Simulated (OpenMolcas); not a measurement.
**Sm²⁺ among point charges: CASSCF levels and susceptibility**

Aim: the splitting of the states of Sm²⁺ in the field of 7 point charges, its lowest levels with spin-orbit coupling and its magnetic susceptibility.

Method: state-averaged CASSCF, spin-orbit coupling by RASSI with atomic mean-field integrals. Code: OpenMolcas 26.06.

## Step 1: The system

- Species: Sm²⁺ (samarium, Z = 62, 60 electrons)
- Basis: ANO-RCC-VDZP [7s6p4d2f1g], 68 functions
- Scalar Hamiltonian: DKH2, point nucleus
- Inactive shells: 1s 2s 2p 3s 3p 3d 4s 4p 4d 5s 5p
- Active space: 6 electrons in 7 orbitals (4f)
- Some configurations of this space: 4f⁶
- Orbitals: optimised for the highest spin of each parity, averaged over all roots

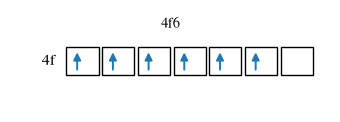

The shells outside the core, filled by Hund's rule for the drawing.

The ion sits among 7 point charges of -1 e arranged as a pentagonal bipyramid (D5h), 3.19 Å from the ion, with the axial distance 2.935 Å.

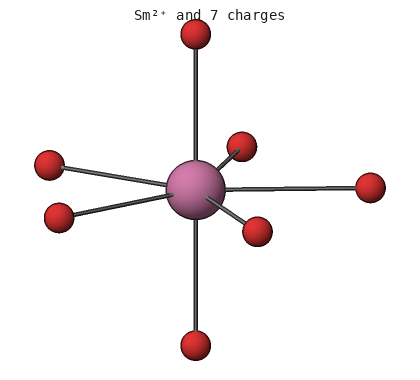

The ion and the point charges (red).

The work runs as a chain of OpenMolcas steps in one folder; each step below is one input file. Labels, J, g values, rates, χT and fits are worked out afterwards by a script from the matrices that RASSI stores.

## Step 2: GATEWAY and SEWARD: basis and integrals

a.inp

```
&GATEWAY
Coord
1

Sm 0.0 0.0 0.0
Basis=ANO-RCC-VDZP
Group=NoSym
NoMove
AngMom=0.0 0.0 0.0
AMFI
XField
7 Angstrom 0
3.190000 0.000000 0.000000 -1.000000
0.985764 3.033870 0.000000 -1.000000
-2.580764 1.875035 0.000000 -1.000000
-2.580764 -1.875035 0.000000 -1.000000
0.985764 -3.033870 0.000000 -1.000000
0.000000 0.000000 2.934800 -1.000000
0.000000 0.000000 -2.934800 -1.000000
&SEWARD
```

Command:

```sh
$ OMP_NUM_THREADS=1 MOLCAS_MEM=2252 MOLCAS_PROJECT=a pymolcas a.inp > a.log
```

The program printed:

```text
Basis set label: SM.ANO-RCC...7S6P4D2F1G.

      Electronic valence basis set:
      ------------------
      Associated Effective Charge  62.000000 au
      Associated Actual Charge     62.000000 au
      Nuclear Model: Point charge

      Shell  nPrim  nBasis  Cartesian Spherical Contaminant
         s      25       7        X
         p      22       6        X
         d      15       4                 X
         f      11       2                 X
         g       4       1                 X
                  Relativistic Douglas-Kroll-Hess integrals:
                    - DKH order of Hamiltonian: 2
                    - DKH order of Properties : 0
                  Atomic mean-field integrals
```

## Step 3: Reference wave functions, septets, 7 roots

a.inp

```
&RASSCF
FileOrb=start.orb
Symmetry=1
Spin=7
nActEl=6 0 0
Inactive=27
Ras2=7
CIRoot=7 7 1
SDav=7
CIMx=300
Iter=120 100
PrWF=0.3
OrbListing=Nothing
MaxOrb=0
>>> COPY $Project.JobIph JOB001
```

start.orb holds the contracted functions of the basis, ordered by shell, or the orbitals of the step before.

The program printed, cut to the lines that bear on the results:

```text
[...]
      Number of active orbitals                  7
[...]
      Spin quantum number                      3.0
[...]
      Active orbitals                            7
[...]
      Number of CSFs                             7
      Number of root(s) required                 7
[...]
      Convergence after 13 iterations
[...]
      Natural orbitals and occupation numbers for root  1
      sym 1:   1.000000   1.000000   1.000000   0.000000   1.000000   1.000000   1.000000
      Natural orbitals and occupation numbers for root  2
      sym 1:   1.000000   1.000000  -0.000000   1.000000   1.000000   1.000000   1.000000
      Natural orbitals and occupation numbers for root  3
      sym 1:   1.000000   1.000000   1.000000   1.000000   0.000000   1.000000   1.000000
::    RASSCF root number  1 Total energy: -10420.26022183
::    RASSCF root number  2 Total energy: -10420.25991952
::    RASSCF root number  3 Total energy: -10420.25991952
::    RASSCF root number  4 Total energy: -10420.25991683
::    RASSCF root number  5 Total energy: -10420.25991683
::    RASSCF root number  6 Total energy: -10420.25950297
::    RASSCF root number  7 Total energy: -10420.25950297
```

## Step 4: CASSCF: quintets, 140 roots

a.inp

```
&RASSCF
FileOrb=start.orb
Symmetry=1
Spin=5
nActEl=6 0 0
Inactive=27
Ras2=7
CIRoot=140 140 1
SDav=140
CIMx=300
Iter=120 100
PrWF=0.3
OrbListing=Nothing
MaxOrb=0
CIOnly
>>> COPY $Project.JobIph JOB002
```

The program printed, cut to the lines that bear on the results:

```text
[...]
      Number of active orbitals                  7
[...]
      Spin quantum number                      2.0
[...]
      Active orbitals                            7
[...]
      Number of CSFs                           140
      Number of root(s) required               140
[...]
      Natural orbitals and occupation numbers for root  1
      sym 1:   0.910655   0.885386   0.777349   0.773311   0.924242   0.821143   0.907914
      Natural orbitals and occupation numbers for root  2
      sym 1:   0.777349   0.885386   0.924242   0.910655   0.773311   0.907914   0.821143
      Natural orbitals and occupation numbers for root  3
      sym 1:   0.886769   0.824726   0.908017   0.923018   0.908018   0.774731   0.774721
::    RASSCF root number  1 Total energy: -10420.16123231
::    RASSCF root number  2 Total energy: -10420.16123231
::    RASSCF root number  3 Total energy: -10420.16113081
[...]
::    RASSCF root number 27 Total energy: -10420.14164756
::    RASSCF root number 28 Total energy: -10420.14148961
::    RASSCF root number 29 Total energy: -10420.14148961
::    RASSCF root number 30 Total energy: -10420.14137114
```

CIOnly: the orbitals of an earlier block are kept, and only the CI is solved.

## Step 5: Reference wave functions, triplets, 162 roots

a.inp

```
&RASSCF
FileOrb=start.orb
Symmetry=1
Spin=3
nActEl=6 0 0
Inactive=27
Ras2=7
CIRoot=162 162 1
SDav=588
CIMx=300
Iter=120 100
PrWF=0.3
OrbListing=Nothing
MaxOrb=0
CIOnly
>>> COPY $Project.JobIph JOB003
```

The program printed, cut to the lines that bear on the results:

```text
[...]
      Number of active orbitals                  7
[...]
      Spin quantum number                      1.0
[...]
      Active orbitals                            7
[...]
      Number of CSFs                           588
      Number of root(s) required               162
[...]
      Natural orbitals and occupation numbers for root  1
      sym 1:   0.848445   0.860118   0.864348   0.862571   0.853202   0.858484   0.852831
      Natural orbitals and occupation numbers for root  2
      sym 1:   0.862571   0.860118   0.858484   0.848445   0.864348   0.852831   0.853202
      Natural orbitals and occupation numbers for root  3
      sym 1:   0.861063   0.860316   0.855204   0.846833   0.855204   0.860316   0.861063
::    RASSCF root number  1 Total energy: -10420.07769320
::    RASSCF root number  2 Total energy: -10420.07769320
::    RASSCF root number  3 Total energy: -10420.07769139
[...]
::    RASSCF root number 27 Total energy: -10420.06878363
::    RASSCF root number 28 Total energy: -10420.06878363
::    RASSCF root number 29 Total energy: -10420.06876735
::    RASSCF root number 30 Total energy: -10420.06876735
```

CIOnly: the orbitals of an earlier block are kept, and only the CI is solved.

## Step 6: CASSCF: singlets, 162 roots

a.inp

```
&RASSCF
FileOrb=start.orb
Symmetry=1
Spin=1
nActEl=6 0 0
Inactive=27
Ras2=7
CIRoot=162 162 1
SDav=490
CIMx=300
Iter=120 100
PrWF=0.3
OrbListing=Nothing
MaxOrb=0
CIOnly
>>> COPY $Project.JobIph JOB004
```

Command:

```sh
$ OMP_NUM_THREADS=1 MOLCAS_MEM=2252 MOLCAS_PROJECT=a pymolcas a.inp > a.log
```

The program printed, cut to the lines that bear on the results:

```text
[...]
      Number of active orbitals                  7
[...]
      Spin quantum number                      0.0
[...]
      Active orbitals                            7
[...]
      Number of CSFs                           490
      Number of root(s) required               162
[...]
      Natural orbitals and occupation numbers for root  1
      sym 1:   0.859303   0.859303   0.859192   0.850594   0.859192   0.856208   0.856208
      Natural orbitals and occupation numbers for root  2
      sym 1:   1.000000   1.000000   1.000000   0.000000   1.000000   1.000000   1.000000
      Natural orbitals and occupation numbers for root  3
      sym 1:   1.000000   1.000000   1.000000   0.000000   1.000000   1.000000   1.000000
::    RASSCF root number  1 Total energy: -10420.03995349
::    RASSCF root number  2 Total energy: -10420.03618164
::    RASSCF root number  3 Total energy: -10420.03618164
[...]
::    RASSCF root number 27 Total energy: -10420.03062395
::    RASSCF root number 28 Total energy: -10420.03062395
::    RASSCF root number 29 Total energy: -10420.03061722
::    RASSCF root number 30 Total energy: -10420.03061722
```

CIOnly: the orbitals of an earlier block are kept, and only the CI is solved.

## Step 7: RASSI: spin-orbit coupling between the states

a.inp

```
&RASSI
NrOfJobIphs=3 7 86 76
1 2 3 4 5 6 7
1 2 3 4 5 6 7 8 9 10 11 12 13 14 15 16 17 18 19 20 21 22 23 24 25 26 27
28 29 30 31 32 33 34 35 36 37 38 39 40 41 42 43 44 45 46 47 48 49 50 51
52 53 54 55 56 57 58 59 60 61 62 63 64 65 66 67 68 69 70 71 72 73 74 75
76 77 78 79 80 81 82 83 84 85 86
1 2 3 4 5 6 7 8 9 10 11 12 13 14 15 16 17 18 19 20 21 22 23 24 25 26 27
28 29 30 31 32 33 34 35 36 37 38 39 40 41 42 43 44 45 46 47 48 49 50 51
52 53 54 55 56 57 58 59 60 61 62 63 64 65 66 67 68 69 70 71 72 73 74 75
76
IphNames
JOB001
JOB002
JOB003
EJob
SpinOrbit
DIPRint=1.0
SOCoupling=1000.0
Subsets=2
Property=9
'ANGMOM' 1 'ANGMOM' 2 'ANGMOM' 3 'MLTPL  1' 1 'MLTPL  1' 2 'MLTPL  1' 3
'AMFI' 1 'AMFI' 2 'AMFI' 3
SOProperty=3
'ANGMOM' 1 'ANGMOM' 2 'ANGMOM' 3
```

The program printed, cut to the lines that bear on the results:

```text
SPIN-FREE ENERGIES:
  (Shifted by EMIN (a.u.) =     -10420.2602218258)
 SF State       Relative EMIN(au)   Rel lowest level(eV)    D:o, cm**(-1)      L_eff
     1             0.0000000000        0.0000000000              0.0000         3.0
     2             0.0003023063        0.0082261739             66.3486         3.0
     3             0.0003023072        0.0082261987             66.3488         3.0
     4             0.0003049938        0.0082993039             66.9384         3.0
     5             0.0003049938        0.0082993039             66.9384         3.0
     6             0.0007188572        0.0195611004            157.7709         3.0
     7             0.0007188572        0.0195611004            157.7709         3.0
     8             0.0989895116        2.6936418342          21725.6866         2.0
     9             0.0989895116        2.6936418342          21725.6866         2.0
    10             0.0990910196        2.6964040065          21747.9650         2.0
[...]
Eigenvalues of complex Hamiltonian:
   -----------------------------------
  (Shifted by EMIN (a.u.) =     -10420.2602218258)
 SO State       Relative EMIN(au)   Rel lowest level(eV)    D:o, cm**(-1)     J-value
     1            -0.0134814922        0.0000000000              0.0000         0.0
     2            -0.0122348454        0.0339229876            273.6073         0.6
     3            -0.0122348447        0.0339230073            273.6075         0.6
     4            -0.0121637200        0.0358584097            289.2176         1.0
     5            -0.0100108492        0.0944410070            761.7181         2.0
     6            -0.0099377351        0.0964305442            777.7648         1.0
     7            -0.0099377351        0.0964305442            777.7648         1.0
     8            -0.0097660804        0.1011015072            815.4386         1.8
     9            -0.0097660799        0.1011015193            815.4387         1.8
    10            -0.0068218832        0.1812171936           1461.6152         2.4
    11            -0.0068218832        0.1812171936           1461.6152         2.4
[...]
```

Time for these steps: 1.9 min (1 thread, shared host).

Spin-free states:

| state | degeneracy | E (cm-1) | free-ion L (%) |
| --- | --- | --- | --- |
| septet | 1 | 0 | F (100) |
| septet | 2 | 66 | F (100) |
| septet | 2 | 67 | F (100) |
| septet | 2 | 158 | F (100) |
| quintet | 2 | 21726 | D (100) |
| quintet | 2 | 21748 | D (100) |
| quintet | 1 | 21761 | D (100) |
| quintet | 2 | 24850 | L (100) |
| quintet | 2 | 24852 | L (100) |
| quintet | 2 | 24876 | L (100) |
| quintet | 2 | 24900 | L (100) |
| quintet | 2 | 24915 | L (100) |
| quintet | 2 | 24953 | L (100) |
| quintet | 2 | 24980 | L (100) |
| quintet | 1 | 24990 | L (100) |
| quintet | 2 | 25012 | L (100) |
| quintet | 1 | 26007 | G (100) |
| quintet | 2 | 26022 | G (100) |
| quintet | 2 | 26024 | G (100) |
| quintet | 2 | 26059 | G (100) |
| quintet | 2 | 26085 | G (100) |
| quintet | 1 | 30073 | H (100) |
| quintet | 2 | 30080 | H (100) |
| quintet | 2 | 30093 | H (100) |

With spin-orbit coupling:

```
E (cm-1)  Degeneracy  2S+1     J  abs mJ (%)                g
     0.0           1     7  0.01     0 (100)                 
   273.6           2     7  1.01     1 (100)   0.00 0.00 3.06
   289.2           1     7  1.00     0 (100)                 
   761.7           1     7  2.00     0 (100)                 
   777.8           2     7  2.00     2 (100)   0.00 0.00 6.22
   815.4           2     7  2.00     1 (100)   0.00 0.00 2.63
    1462           2     7  3.00     2 (100)   0.00 0.00 5.71
    1472           2     7  3.00     3 (100)   0.00 0.00 9.17
    1477           2     7  3.00     1 (100)   0.00 0.00 3.20
    1489           1     7  3.00     0 (100)                 
    2241           2     7  4.00     3 (100)   0.00 0.00 8.88
    2261           2     7  4.00     2 (100)   0.00 0.00 6.12
    2291           2     7  4.00     1 (100)   0.00 0.00 3.13
    2299           2     7  4.00     4 (100)  0.00 0.00 11.99
    2303           1     7  4.00     0 (100)                 
    3150           2     7  5.00     3 (100)   0.00 0.00 9.04
    3157           2     7  5.00     4 (100)  0.00 0.00 11.98
    3164           2     7  5.00     2 (100)   0.00 0.00 6.08
    3184           2     7  5.00     1 (100)   0.00 0.00 3.07
    3192           1     7  5.00     0 (100)                 
    3200           2     7  5.00     5 (100)  0.00 0.00 14.89
    4120           1     7  6.00     0 (100)                 
    4128           2     7  6.00     1 (100)   0.00 0.00 2.88
    4141           2     7  6.00     6 (100)  0.00 0.00 17.97
```

The table of states holds 24 of 90 computed; the rest, higher up, is left out. Principal g values are given for doublets only; a zero marks a field direction without first-order Zeeman splitting.

Powder χT (cm³ K/mol): 0.01 at 2 K, 0.04 at 5 K, 0.07 at 10 K, 0.15 at 20 K, 0.37 at 50 K, 0.73 at 100 K, 1.01 at 150 K, 1.22 at 200 K, 1.38 at 250 K, 1.51 at 300 K.

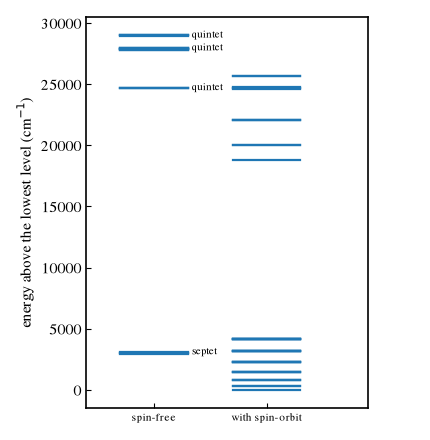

The states in the field without (left) and with (right) spin-orbit coupling.

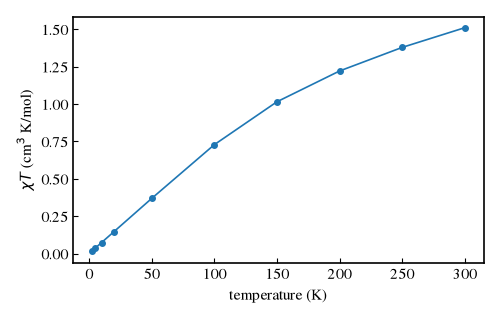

χT against temperature.

## Step 8: Outcome

| quantity | value |
| --- | --- |
| method | CASSCF |
| spin-free ground state | septet, 1-fold in its orbital part |
| first state of the same spin within the active space | septet at 66.3 cm⁻¹ |
| lowest level | 1-fold |
| next level | 273.6 cm⁻¹ |
| χT at 300 K | 1.51 cm³ K/mol |
| effective moment at 300 K | 3.48 μB |

The spin-free ground state (septet) comes to 100 % from free-ion F terms and keeps the highest spin of the shell. The quintets, triplets, singlets rest on orbitals optimised for another spin in at least one step, which raises them against the optimised states. Not all states of the active space went into the spin-orbit step. High states of lower spin are left out of the spin-orbit mixing, and CASSCF puts spin-flip levels too high. Point charges carry no covalency, so the field is a model and not that of real ligands.

Run time: the OpenMolcas run behind this took 1.9 min on one thread (processor not recorded).
